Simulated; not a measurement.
# The BaO/AgBr superlattice along [001]: levels across the interface, part 2 of 3

How do the two sides of the BaO/AgBr superlattice along [001] line up? Spin–orbit coupling is left out of the bands throughout.

DFT, LDA, plane-wave PAW, default files, scalar-relativistic.

So far: The starting structure; Relaxing the atoms.

## (3) Bands by layer

The main run: states along the in-plane path, weighed by the side they lie on, with the projected DOS and the planar potential.

Input file input.yaml:

```yaml
crystal:
  lattice:
    - [4.059005056, 0.0, 0.0]
    - [0.0, 4.059005056, 0.0]
    - [0.0, 0.0, 21.5578197312]
  atoms:
    - { symbol: Ba, position: [0.0, 0.0, -0.0030659866] }
    - { symbol: O, position: [0.5, 0.5, -0.0006487322] }
    - { symbol: Ba, position: [0.5, 0.5, 0.1180483723] }
    - { symbol: O, position: [0.0, 0.0, 0.1177036714] }
    - { symbol: Ba, position: [0.0, 0.0, 0.2395702975] }
    - { symbol: O, position: [0.5, 0.5, 0.2399995833] }
    - { symbol: Ba, position: [0.5, 0.5, 0.3606908879] }
    - { symbol: O, position: [0.0, 0.0, 0.3583151766] }
    - { symbol: Ag, position: [0.0, 0.0, 0.4628790966], spin: 0.6 }
    - { symbol: Br, position: [0.5, 0.5, 0.5000467308] }
    - { symbol: Ag, position: [0.5, 0.5, 0.6247194448], spin: 0.6 }
    - { symbol: Br, position: [0.0, 0.0, 0.6096559021] }
    - { symbol: Ag, position: [0.0, 0.0, 0.7330076039], spin: 0.6 }
    - { symbol: Br, position: [0.5, 0.5, 0.7481467046] }
    - { symbol: Ag, position: [0.5, 0.5, 0.8947009683], spin: 0.6 }
    - { symbol: Br, position: [0.0, 0.0, 0.85763048] }
magnetization:
  spin_polarized: true
kpoints:
  mp_grid: { grid: [6, 6, 2] }
scf:
  occupations: { method: fermi_dirac, width: 0.02 }
  n_extra_bands: 18
hamiltonian:
  xc: lda
  pseudopotentials: { kind: paw }
output:
  forces: true
  stress: true
  write_potential: true
  volumetric_format: []
  efg: { contact_densities: true }
  dos:
    projected: true
    de: 0.05
    e_range: [-30, 12]
    nscf_kmesh: { grid: [10, 10, 2] }
    method: { smearing: { sigma: 0.1, scheme: gaussian } }
  eigenstates:
    kpoints:
      - [0.5, 0.5, 0.0]
      - [0.46428571, 0.46428571, 0.0]
      - [0.42857143, 0.42857143, 0.0]
      - [0.39285714, 0.39285714, 0.0]
      - [0.35714286, 0.35714286, 0.0]
      - [0.32142857, 0.32142857, 0.0]
      # [... 26 more points ...]
      - [0.5, 0.4, 0.0]
      - [0.5, 0.45, 0.0]
    e_range: [-8.0, 6.0]
    unfold:
      supercell_matrix: [[1, 0, 0], [0, 1, 0], [0, 0, 1]]
      layers: { axis: 3, edges: [0.06067, 0.18067, 0.55201, 0.67201] }
```

The run is started by

```bash
$ dft run input.yaml --threads 4 --pin off --max-ram 10240MiB --backend cpu --events-out ev --progress --plain --runs-dir out
```

Numbers of over 12 decimals in the logs are rounded to 6 here.

Output:

```text
[...]
Ag, Ba: output.efg is read without spin–orbit coupling, which moves field gradients at and beside such atoms by some per cent and up to a factor of two; PAW files take it under magnetization.noncollinear and magnetization.spin_orbit
[...]
Crystal: 16 atoms, lattice volume = 355.176 Å³
Basis set: ecut = 420 eV, 6969 PW (Γ)
Bands: 102, of which v1, the nominal top of the filled ones, is band 84 counted from 1 (83 counted from 0)
Symmetry: 8 space group operations
[...]
k-points: 20 of 72
[...]
Starting moments: Σ|m| = 2.4 μB on 4 of 16 sites
[...]
SCF iter   1: F=—  HF=-65977.011418 eV  |F-HF|=—  |Δ(HF+E_count)|=         —  Δρ=5.88e-2 (↑5.88e-2 ↓4.22e-2)  dr2=9.37e2  dr2_m=6.42e-1  M=0.771 μB ∫|m|=0.859 μB  β_m=0.30  ethr=3.10e-3  ⟨swp⟩=11.6  Hψ=23387  notcnv=0  defer=39
[...]
SCF iter  24: F=-65959.646698 eV  HF=-65959.646698 eV  |F-HF|=8.72e-9  |Δ(HF+E_count)|=   1.07e-8  Δρ=7.91e-7 (↑7.91e-7 ↓7.74e-7)  dr2=1.49e-8  dr2_m=7.94e-12  M=0.000 μB ∫|m|=0.000 μB  ethr=4.16e-11  ⟨swp⟩=6.7  Hψ=27364  notcnv=0
SCF 1 converged in 24 iterations: F = -65959.646698 eV  dr2 = 1.49e-8
[...]
NSCF: frozen V_eff on 42 k-points
[...]
SCF converged after 24 iterations
an eigenvalue changed by more than its tolerance at an iteration that met the thresholds in force, so the SCF went on 1 time: the last check found none over its tolerance
Magnetization: 0.0000 μB (84.0000 up, 84.0000 down)
Absolute magnetization: 0.0000 μB (∫|ρ↑−ρ↓|, with the PAW one-centre terms)
[...]
Per-site moments (μB) at R_I (Å): [(5.786796570289798e-9, 1.073956), (-2.652932538203269e-8, 0.930613), (-3.962444812009547e-9, 1.055526), (5.034468554994073e-8, 1.073956), (-3.827689309229386e-9, 1.055951), (4.8034406745567965e-8, 1.073260), (6.1000267829508285e-9, 1.073260), (-3.017358058746619e-8, 0.929845), (3.491360728750689e-8, 0.929845), (-1.3962690349126048e-7, 1.108665), (3.555686192703378e-8, 1.097589), (-1.318532448595968e-7, 1.096917), (3.629460470439336e-8, 1.096917), (-1.371476001026199e-7, 1.097589), (3.6761164841712634e-8, 0.930613), (-1.4259594335207308e-7, 1.108221)]
Free energy (F): -65959.646698 eV
[...]
Internal energy: -65959.646698 eV  (E = F + TS)
E sigma→0 (E₀):  -65959.646698 eV
Fermi energy:    9.232757 eV
[...]
--- Forces (eV/Å), atoms counted from 1 ---
  atom   1  Ba    -0.00000000     0.00000000     0.01279523
  atom   2  O      0.00000000     0.00000000    -0.00705070
  atom   3  Ba    -0.00000000     0.00000000     0.00708004
  atom   4  O      0.00000000     0.00000000    -0.00633940
  atom   5  Ba    -0.00000000     0.00000000     0.00101801
  atom   6  O      0.00000000     0.00000000    -0.00261867
  atom   7  Ba     0.00000000     0.00000000    -0.00691785
  atom   8  O      0.00000000     0.00000000     0.00087894
  atom   9  Ag     0.00000000     0.00000000     0.00059644
  atom  10  Br    -0.00000000     0.00000000     0.01057650
  atom  11  Ag     0.00000000     0.00000000    -0.00079831
  atom  12  Br     0.00000000     0.00000000     0.00204936
  atom  13  Ag     0.00000000     0.00000000     0.00061263
  atom  14  Br    -0.00000000     0.00000000    -0.00452591
  atom  15  Ag    -0.00000000     0.00000000     0.00250627
  atom  16  Br    -0.00000000     0.00000000    -0.00979328
  max |Σ_I F_I| component: 6.93e-5 eV/Å
--- Stress (GPa, compression-positive) ---
       -5.060530       0.000000      -0.000000
        0.000000      -5.060530       0.000000
       -0.000000       0.000000       0.001869
  P = ⅓ Tr σ = -3.3731 GPa (-33.731 kbar)
--- PAW observables at the nuclei: V_zz in 10²¹ V/m², potentials from the cell's mean, atoms counted from 1 ---
  atom   1  Ba V_zz =   -10.439719   η = 0.0000   by run symmetry: allowed
            electrostatic potential = -9625.035571 V   contact ρ = 2057496.766084 e/Å³   contact ρ_s (e/Å³): all electrons +0.000001, valence +0.000000
  atom   2  O  V_zz =    +3.896230   η = 0.0000   by run symmetry: allowed
[...]
atom   3  Ba V_zz =   -13.014316   η = 0.0000   by run symmetry: allowed
[...]
atom   4  O  V_zz =    -3.176023   η = 0.0000   by run symmetry: allowed
[...]
atom   5  Ba V_zz =   -13.031839   η = 0.0000   by run symmetry: allowed
[...]
atom   6  O  V_zz =    -3.174089   η = 0.0000   by run symmetry: allowed
[...]
atom   7  Ba V_zz =   -10.461160   η = 0.0000   by run symmetry: allowed
[...]
atom   8  O  V_zz =    +3.912659   η = 0.0000   by run symmetry: allowed
[...]
atom   9  Ag V_zz =    -6.282479   η = 0.0000   by run symmetry: allowed
[...]
atom  10  Br V_zz =    -4.725296   η = 0.0000   by run symmetry: allowed
[...]
atom  11  Ag V_zz =    -3.493858   η = 0.0000   by run symmetry: allowed
[...]
atom  12  Br V_zz =    +6.057064   η = 0.0000   by run symmetry: allowed
[...]
atom  13  Ag V_zz =    -3.524763   η = 0.0000   by run symmetry: allowed
[...]
atom  14  Br V_zz =    +6.122799   η = 0.0000   by run symmetry: allowed
[...]
atom  15  Ag V_zz =    -6.260574   η = 0.0000   by run symmetry: allowed
[...]
atom  16  Br V_zz =    -4.729399   η = 0.0000   by run symmetry: allowed
[...]
--- Band table (eV; the first three rows and the last of 40) ---
  k-point 0 ↑: bands = [... 80 lower, 7.4051, 7.5401, 7.5401, 7.7231, 9.5675, 9.5775, 10.2246, 10.2720, ... 14 higher]
  k-point 1 ↑: bands = [... 80 lower, 7.4114, 7.5402, 7.5402, 7.7249, 9.5675, 9.6711, 10.1849, 10.2246, ... 14 higher]
  k-point 2 ↑: bands = [... 80 lower, 7.5863, 7.9067, 7.9309, 8.4079, 10.1505, 10.3291, 10.6977, 10.7472, ... 14 higher]
  k-point 19 ↓: bands = [... 80 lower, 7.3068, 7.3068, 7.4673, 7.4675, 10.3104, 10.3104, 10.5904, 10.5920, ... 14 higher]
```

Wall time 3.2 min (4 threads of Intel Xeon Platinum 8488C (Sapphire Rapids), shared host); peak memory 2.3 GiB; 12 min of CPU time.

In the SCF lines HF is the Harris–Foulkes energy and dr2 the Hartree energy of the density residual, in eV; the loop may stop once dr2 is under the threshold and the program's other checks hold. Hψ counts applications of the Hamiltonian.

This step gave:

- gap on the k-mesh: 0.6916 eV
- zero of energy: valence-band maximum
- share of occupied states in no projected shell: 0.0139 of the occupied states in the window

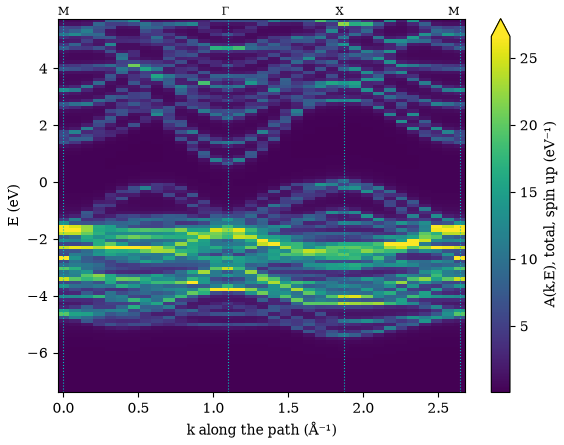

A(k,E), total, spin up over k along the path and E. Zero: valence-band maximum.

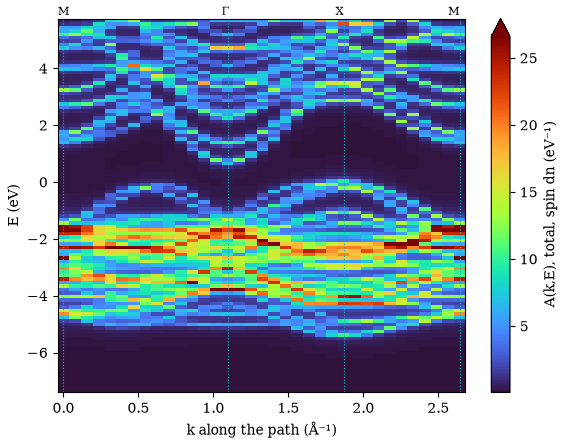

A(k,E), total, spin dn over k along the path and E. Zero: valence-band maximum.

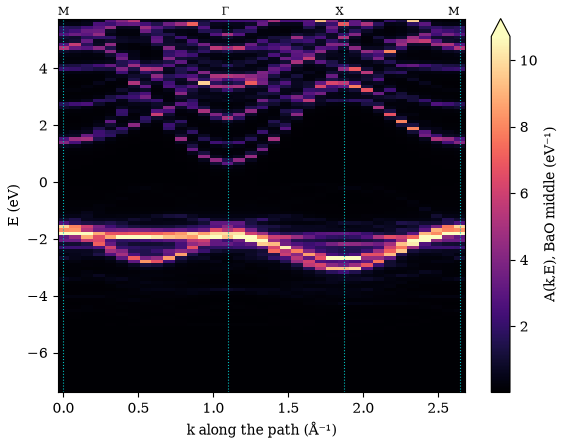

A(k,E), BaO middle over k along the path and E. Zero: valence-band maximum.

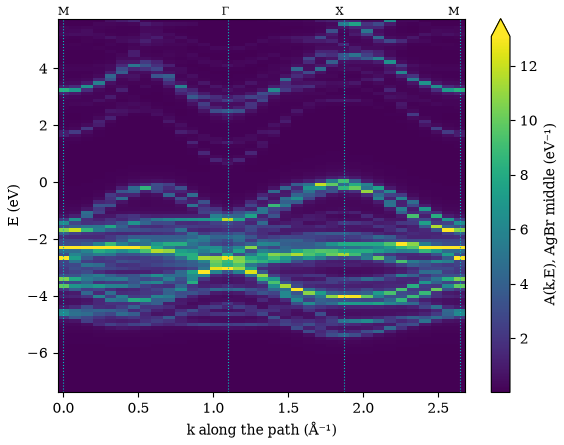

A(k,E), AgBr middle over k along the path and E. Zero: valence-band maximum.

Peaks of A(k,E) at the labelled points: for each region the eleven nearest the zero at most, each over 6 % of that point's highest, less those above the energy where the solved bands run out; weight and spread sum the levels within three half widths or 0.3 eV, so near peaks share levels. Peaks of the spectral function, the first 40 of 99 rows:

```
point    weight on  E (eV)  A (1/eV)  weight near the peak  rms spread of levels (eV)
    M        total   -3.02     40.71                    12                      0.105
    M        total   -2.66     52.71                     8                      0.007
    M        total   -2.32     54.04                    12                      0.136
    M        total   -2.02     30.96                    18                      0.238
    M        total   -1.72     70.13                    24                      0.082
    M        total   -1.62     70.27                    28                      0.123
    M        total    -1.4     31.66                    16                      0.092
    M        total    1.44     26.57                     8                      0.128
    M        total     1.7     26.36                     8                      0.128
    M        total     2.7     25.58                     4                          0
    M        total    3.22     25.07                     4                      0.001
    M   BaO middle   -2.66     0.948                 0.125                      0.003
    M   BaO middle   -2.32     2.323                 0.815                      0.142
    M   BaO middle   -2.02     4.169                 3.298                      0.099
    M   BaO middle    -1.8     14.95                 5.191                      0.134
    M   BaO middle   -1.64     9.217                 4.913                      0.116
    M   BaO middle   -1.58     10.09                 4.913                      0.116
    M   BaO middle    1.44     8.171                 1.307                      0.037
    M   BaO middle     2.7     3.051                  0.48                          0
    M   BaO middle    4.02     3.888                 0.602                          0
    M   BaO middle    4.76     9.048                 1.445                          0
    M   BaO middle    5.18     3.411                 1.086                      0.108
    M  AgBr middle   -3.66     10.45                 3.315                      0.137
    M  AgBr middle    -3.4     10.87                 3.655                      0.158
    M  AgBr middle   -3.22     3.525                 2.661                      0.172
    M  AgBr middle   -2.98     4.409                 0.922                      0.119
    M  AgBr middle   -2.66     13.65                 2.121                      0.006
    M  AgBr middle   -2.32     21.44                 3.603                      0.079
    M  AgBr middle   -2.02      2.97                 2.432                      0.098
    M  AgBr middle   -1.72     13.43                 2.466                      0.035
    M  AgBr middle    -1.4     8.464                 1.852                      0.109
    M  AgBr middle     1.7     2.542                 0.404                      0.029
    M  AgBr middle    3.22     8.079                 1.303                      0.001
    Γ        total   -2.24     40.28                    14                      0.182
    Γ        total   -1.98     37.52                    20                      0.189
    Γ        total    -1.9        41                    22                       0.13
    Γ        total   -1.76     51.66                    26                      0.155
    Γ        total   -1.64     57.23                    22                      0.127
    Γ        total   -1.48     25.68                    22                      0.152
    Γ        total   -1.34     30.78                    14                      0.163
```

The DOS has structure finer than the step of the table below, so its rows give means over 2.5 eV, whole bins alone (the curve runs from -28.7 to 5.18 eV). Peaks (eV: height): total -26.82: 29.3, -11.92: 30.6, -3.52: 29.2, -2.32: 43.8; Ag 4d -3.52: 20.0, -2.32: 21.9, -1.62: 5.66; Ba 5p -11.82: 28.8; Br 4p -4.82: 7.32, -4.22: 8.21, -3.32: 5.44, -1.22: 5.53; O 2p -3.52: 4.20, -2.22: 18.9.

* holds the states left over by the projection beside any projected weight of its own, shared among the starred shells. The DOS by E, zero at the valence-band maximum; means over each step; 7 of 13 lines; values in states/eV/cell:

```
E (eV)    total   Ag 4d    Ba 5p    Br 4p     O 2p    Ag 5s   Ag 5p*
 -20.0        0       0        0        0        0        0        0
 -17.5     3.09  0.0126    0.254   8.3e-4  0.00168   0.0256   4.3e-4
 -15.0     3.31  0.0464   0.0531  0.00849   8.9e-4    0.162  0.00107
 -12.5     9.59  0.0121     8.91   0.0396    0.222  0.00706  0.00413
 -10.0  0.00603       0  0.00540   5.9e-5   9.5e-5   3.5e-6   4.2e-6
  -7.5        0       0        0        0        0        0        0
  -5.0     8.62    3.52        0     3.74    0.667    0.449   0.0384
  -2.5     23.5    11.1        0     3.42     7.46    0.264    0.321
   0.0     3.18    1.17        0     1.56    0.219   0.0608   0.0629
   2.5     6.11  0.0532        0    0.367    0.347     1.26     1.71
```

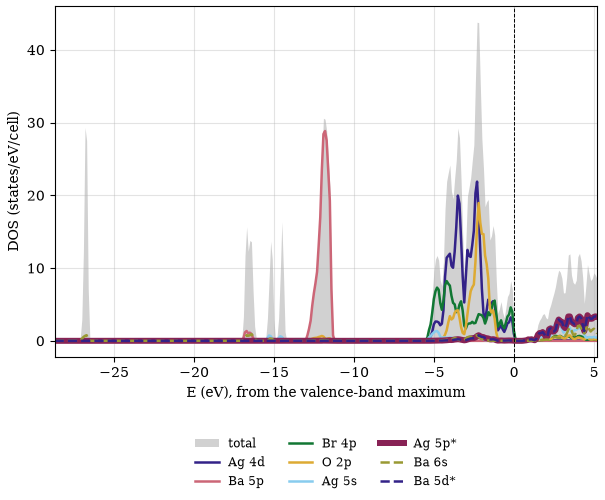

DOS, plotted against E.

This run's widths, added to any smearing of the DOS itself: Gaussian 0.35 eV, Lorentzian 0.2 eV plus 0.08 an eV of depth. The intensity by binding energy, zero at the valence-band maximum; values in % of the maximum within 13 eV:

```
binding energy (eV)  21.2 eV  100 eV  250 eV  1486.7 eV  5414.7 eV
                0.0     15.0    6.07    12.2       15.6       12.7
                2.5     89.5    81.3    95.4       97.9       62.5
                5.0     27.4    9.80    20.7       27.8       25.1
                7.5     1.35    1.26    1.83       2.63       3.66
               10.0    0.477    2.38    2.93       5.88       12.2
               12.5        -    11.4    13.6       30.5       67.3
               15.0        -    9.27    10.2       15.0       33.7
               17.5        -    8.85    8.00       6.05       8.74
               20.0        -    1.26    1.25       1.36       2.64
               22.5        -   0.693   0.773       1.16       2.85
               25.0        -    1.29    1.65       3.18       9.20
               27.5        -    2.67    3.50       7.10       21.1
```

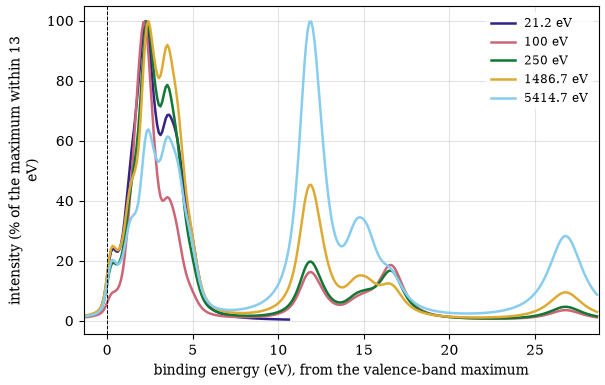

Intensity against binding energy.

Maxima picked by a test of local sharpness, so broad peaks and shoulders can be missing; peaks within 0.45 eV of a curve's cut are left out. Valence peaks, by row:

```
photon energy (eV)  binding energy (eV)  height (% of the maximum within 13 eV)  main shell  its share (%)
              21.2                3.593                                   68.74       Ag 4d          49.09
              21.2                2.243                                     100        O 2p          47.14
              21.2                0.343                                   24.08       Br 4p          60.68
               100                16.54                                   18.62        O 2s          90.58
               100                11.89                                   16.25       Ba 5p          69.91
               100                3.543                                   41.19        O 2p          51.66
               100                2.193                                     100        O 2p          80.75
               250                26.79                                   4.652       Ba 5s          94.17
               250                16.54                                   16.75        O 2s          86.35
               250                11.84                                   19.76       Ba 5p          81.17
               250                3.493                                   78.63       Ag 4d          82.58
               250                2.343                                     100       Ag 4d          72.15
               250                0.343                                    19.4       Ag 4d          69.05
              1487                26.79                                   9.476       Ba 5s          96.94
              1487                16.44                                   12.45        O 2s          60.46
              1487                14.79                                   15.12       Br 4s           69.1
              1487                11.89                                    45.4       Ba 5p          93.71
              1487                3.493                                   91.92       Ag 4d           85.3
              1487                2.393                                     100       Ag 4d          87.95
              1487                0.343                                   25.01       Ag 4d          64.69
              5415                26.79                                   28.27       Ba 5s          98.16
              5415                14.74                                   34.48       Br 4s           76.7
              5415                11.89                                     100       Ba 5p          95.76
              5415                3.543                                   61.46       Ag 4d          71.46
              5415                2.393                                   63.91       Ag 4d          77.44
              5415                0.343                                   20.35       Br 4p          49.95
```

The planar mean, electrostatic potential oscillates, so the rows of the table below give means over windows of 2.73 Å about each position, cut where the curve ends. Its maxima inside the range that stand out by 2 % of the span (Å: eV): 1.3: 0.318, 3.9: 0.323, 6.5: 0.349, 9.1: 0.414, 11.9: 3.89, 14.7: 3.42, 17.4: 3.86, 20.3: 0.475. Its minima: 2.6: -10.5, 5.2: -10.6, 7.8: -10.5, 10.5: -9.20, 13.2: -11.4, 16.0: -11.4, 18.7: -9.19.

From the valence-band maximum. Table of planar mean, electrostatic potential by z; means over each step:

```
z (Å)  planar mean, electrostatic potential (eV)
 1.36                                      -4.95
 4.09                                      -4.79
 6.82                                      -4.82
 9.55                                      -4.12
12.28                                      -3.08
15.01                                      -3.27
17.74                                      -2.57
20.47                                      -3.42
```

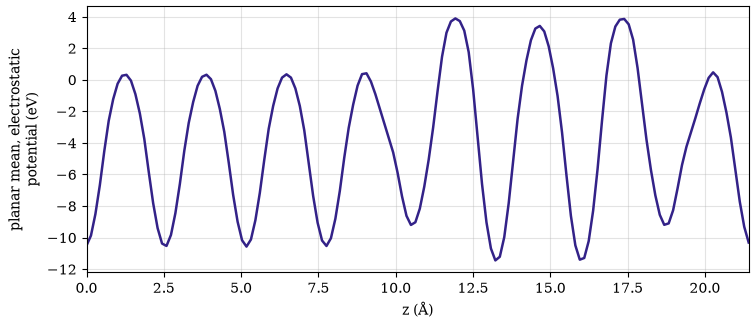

Planar mean, electrostatic potential against z.

[end of part 2 of 3]

[Logs are printed without paths, hosts, clocks, repeated set-up lines and the standing remarks that a program may print on its own settings, such as how far it seeks lower states.]

[Hosts, paths, dates, database ids (printed as entryN), source tags and the programs' standing remarks are cut or masked in the printed files.]

[Maps of the electrostatic potential energy from the program leave out the sawtooth potential of an applied field or a dipole correction, so their vacuum need not be flat; work functions include it.]
